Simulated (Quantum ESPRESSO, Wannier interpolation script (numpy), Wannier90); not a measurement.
# FePt: cost and accuracy of the Hall conductivities, part 3 of 3

Aim: repeat the whole chain for FePt with tighter settings, and see what each step buys.

Quantum ESPRESSO and Wannier90; PBE, plane waves, spinors with spin–orbit coupling; Wannier interpolation.

So far. Step 10 (SCF on spinors, Quantum ESPRESSO): The run ends ferromagnetic, in the typed pattern. Step 10 (SCF on spinors, Quantum ESPRESSO): Against the run before, the free energy moves by -18 meV an atom.

## 12. Sums over the zone

Level of this step: Wannier interpolation of PBE plane-wave DFT on spinors with spin-orbit coupling, PseudoDojo norm-conserving fully relativistic potentials; rigid bands, intrinsic parts; majority spin along the axis (Wannier interpolation script (numpy)).

The same sums are made on Wannier90's model.

The input, berry.in:

```
seed = w
model = wannier90
reduce_mesh = true
fermi_energy = 20.78890
temperature = 300
threads = 8
electrons = 18
moments = 0.000 -0.000 3.019  -0.000 0.000 0.388
meshes = 36 36 30  72 72 60  108 108 90
outer_window = 10.87 65.69
frozen_window = 10.87 24.79
broadening = 0.05
plane = -0.5 -0.0 -0.5  1 0 0  0 0 1
plane_points = 61
node_window = 0.2
node_mesh = 14
```

Run with:

```console
$ python berry.py berry.in
```

Output:

```text
Wannier interpolation of Berry-phase quantities

 bands 74, functions 36, k-points 180 (6 6 5), neighbours 6
 states in the outer window: 67 to 73; frozen: 20 to 24
 subspace: Omega_I = 24.7249 A^2 [...]; least singular value of the projections 1.56e-01; [...]; share on the trial orbitals 0.9881
 total spread 44.0055 A^2
   n      centre (A)                     spread (A^2)
   1    0.0000    0.0000    0.0000     1.6120
   2    0.0000    0.0000    0.0000     1.6955
   3    0.0000    0.0000    0.0000     1.6708
   4    0.0000    0.0000    0.0000     1.8144
   5    0.0000    0.0000    0.0000     1.6424
   6    0.0000    0.0000    0.0000     1.7055
[...]
sums are averaged over 16 operations of the point group (8 with time reversal)
 Fermi level of the model for 18 electrons at 300 K: 20.7603 eV (-29 meV from the typed one)
 model ready after 10 s

 anomalous Hall conductivity at the Fermi level (S/cm)
   mesh            T = 0: yz          zx          xy    |  T: yz          zx          xy       seconds   points summed
   36   36   30          0.0         0.0      -828.9  |         0.0         0.0      -876.5      15.0     38880
   72   72   60          0.0         0.0      -827.9  |         0.0         0.0      -862.1      12.3     35280
  108  108   90          0.0         0.0      -878.6  |         0.0         0.0      -870.1      34.2     99000
 mesh 36 36 30: spin Hall z:xy x:yz y:zx     331.3     939.6     268.1; orbital    1437.8     946.2    1022.8; Nernst   0.000   0.000   0.170
 mesh 72 72 60: spin Hall z:xy x:yz y:zx     321.4     939.2     276.7; orbital    1431.5     955.8    1021.0; Nernst   0.000   0.000  -0.321
 mesh 108 108 90: spin Hall z:xy x:yz y:zx     322.2     941.3     279.5; orbital    1431.3     970.0    1020.7; Nernst   0.000   0.000  -0.631
 largest part removed by the averaging on the shifted mesh 36 36 30 (noise of model and mesh): ahc 0, shc 63, ohc 59

 at the Fermi level, T = 300 K: states below 18.000, density of states 1.337 /eV a cell
 anomalous Nernst conductivity yz zx xy (A/(m K)):     0.000     0.000    -0.631
 plasma energies xx yy zz (eV):    6.320    6.320    5.523
 spin moment of the model (muB):    0.000    0.000    3.332
 orbital moment about the atoms (muB):   0.0000   0.0000   0.1458
 spin Hall conductivity ((hbar/e) S/cm); rows current, columns field
   x         0.0        0.0        0.0
             0.0        0.0      941.3
             0.0     -279.5        0.0
   y         0.0        0.0     -941.3
             0.0        0.0        0.0
           279.5        0.0        0.0
   z         0.0      322.2        0.0
          -322.2        0.0        0.0
             0.0        0.0        0.0
 orbital (atom-centred) Hall conductivity ((hbar/e) S/cm); rows current, columns field
   x         0.0        0.0        0.0
             0.0        0.0      970.0
             0.0    -1020.7        0.0
   y         0.0        0.0     -970.0
             0.0        0.0        0.0
          1020.7        0.0        0.0
   z         0.0     1431.3        0.0
         -1431.3        0.0        0.0
             0.0        0.0        0.0
[...]
curvature map on 61 x 61 points: largest |Omega| x y z (A^2)      238.0        0.0      381.2

 touching points of neighbouring bands within 0.2 eV: 1 found (4 s; the search isn't exhaustive)
    k (fractional)              lower band  E-EF (eV)  Chern number
   0.0000   0.0000  -0.2034       19       0.085       +1

 done after 83 s
```

Elapsed: 83 s, on 8 threads of Arm Neoverse V2, shared host; peak memory 0.72 GiB.

Counting electrons on the dense mesh moves the Fermi energy by -29 meV from the typed one; the mesh and smearing of the self-consistent run and the miss of the model all enter. All sums of the script use the moved value.

The model follows the run's bands within 1.5 eV of the Fermi energy to 5.4 meV r.m.s. and 37 meV at worst, inside the 50 and 400 meV that were set as limits.

On the meshes from coarse to fine the Hall conductivity along the spin axis at 300 K reads -877, -862 and -870 S/cm. The last step changes it by under 1 %, so at the Fermi energy the sum has settled for this model.

On the meshes from coarse to fine the spin Hall component z:xy at 300 K reads 331, 321 and 322 (hbar/e) S/cm. The last step changes it by under 1 %, so at the Fermi energy the sum has settled for this model.

## 13. Side by side

```
                                  run  Hall conductivity along the spin axis (S/cm)  spin Hall conductivity ((hbar/e) S/cm)  miss along the path near the Fermi energy, r.m.s. (eV)
   925.2 eV, SCF 6×6×5, Wannier 4×4×3                                          -882                                     357                                                   0.035
  1047.6 eV, SCF 8×8×6, Wannier 5×5×4                                          -825                                     344                                                  0.0183
1224.5 eV, SCF 10×10×7, Wannier 6×6×5                                          -870                                     322                                                  0.0054
```

The runs together. Table of anomalous Hall conductivity by shift of the Fermi energy, zero at the neutral filling:

```
shift of the Fermi energy (eV)  925.2 eV, SCF 6×6×5, Wannier 4×4×3 (S/cm)  1047.6 eV, SCF 8×8×6, Wannier 5×5×4 (S/cm)  1224.5 eV, SCF 10×10×7, Wannier 6×6×5 (S/cm)
                         -1.50                                      -1137                                       -1232                                         -1324
                         -1.25                                      -1318                                       -1629                                         -1570
                         -1.00                                      -1694                                       -1582                                         -1776
                         -0.75                                      -1934                                       -2135                                         -2174
                         -0.50                                      -1516                                       -1622                                         -1632
                         -0.25                                      -1075                                       -1103                                         -1109
                          0.00                                       -882                                        -825                                          -870
                          0.25                                       -717                                        -618                                          -661
                          0.50                                      -85.5                                         180                                           146
                          0.75                                       -134                                       -52.1                                         -74.7
                          1.00                                      -51.9                                         267                                           208
                          1.25                                       1302                                        1123                                          1163
                          1.50                                        885                                         824                                           845
```

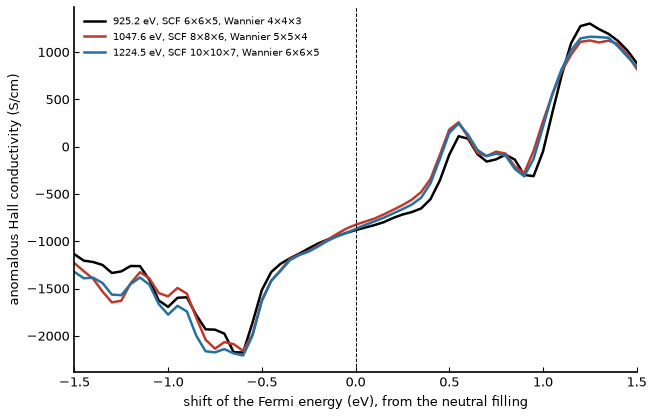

Anomalous Hall conductivity, plotted against shift of the Fermi energy.

## 14. Results

```yaml
hall_conductivity_along_the_spin_axis_925p2_ev_scf_6x6x5_wannier_4x4x3: -882 S/cm
hall_conductivity_along_the_spin_axis_1047p6_ev_scf_8x8x6_wannier_5x5x4: -825 S/cm
hall_conductivity_along_the_spin_axis_1224p5_ev_scf_10x10x7_wannier_6x6x5: -870 S/cm
```

From the first to the last of the runs compared the Hall conductivity along the spin axis goes from -882 to -870 S/cm; the last two runs agree within 6 %. The spin Hall value goes 357 → 344 → 322. The net moment goes 3.37 → 3.36 → 3.34 μB, and the miss along the path 35 → 18 → 5.4 meV. Only the intrinsic part is computed; wherever there are carriers, scattering adds side-jump and skew parts of either sign. The typed magnetic state was kept.

Computed beside measured (sizes):

```
                                  run  computed (S/cm)  measured  ratio
   925.2 eV, SCF 6×6×5, Wannier 4×4×3              882      1267   0.70
  1047.6 eV, SCF 8×8×6, Wannier 5×5×4              825      1267   0.65
1224.5 eV, SCF 10×10×7, Wannier 6×6×5              870      1267   0.69
```

Verdict: The last run gives 0.69 of the measured value, the right size but not more. The cited paper computes 818 S/cm itself, close to the value here, so the miss is not peculiar to this run. The measured part still holds the side jump, and samples differ; the intrinsic part is sensitive to where the functional puts states near the Fermi energy.

[Logs and program files are shortened in this print: banners, set-up blocks, solver, clock and traceback lines can be left out without a mark of their own.]

[Logs are printed without paths, hosts, clocks, repeated set-up lines and the standing remarks that a program may print on its own settings, such as how far it seeks lower states.]

[Hosts, paths, dates, database ids (printed as entryN), source tags and the programs' standing remarks are cut or masked in the printed files.]

[Where a cell is said to come from a database of computed structures, the database is the Materials Project.]

[Lattice constants of own cells that a recipe calls measured were typed without a cited source.]

[This study's Quantum ESPRESSO runs used version 7.5.]
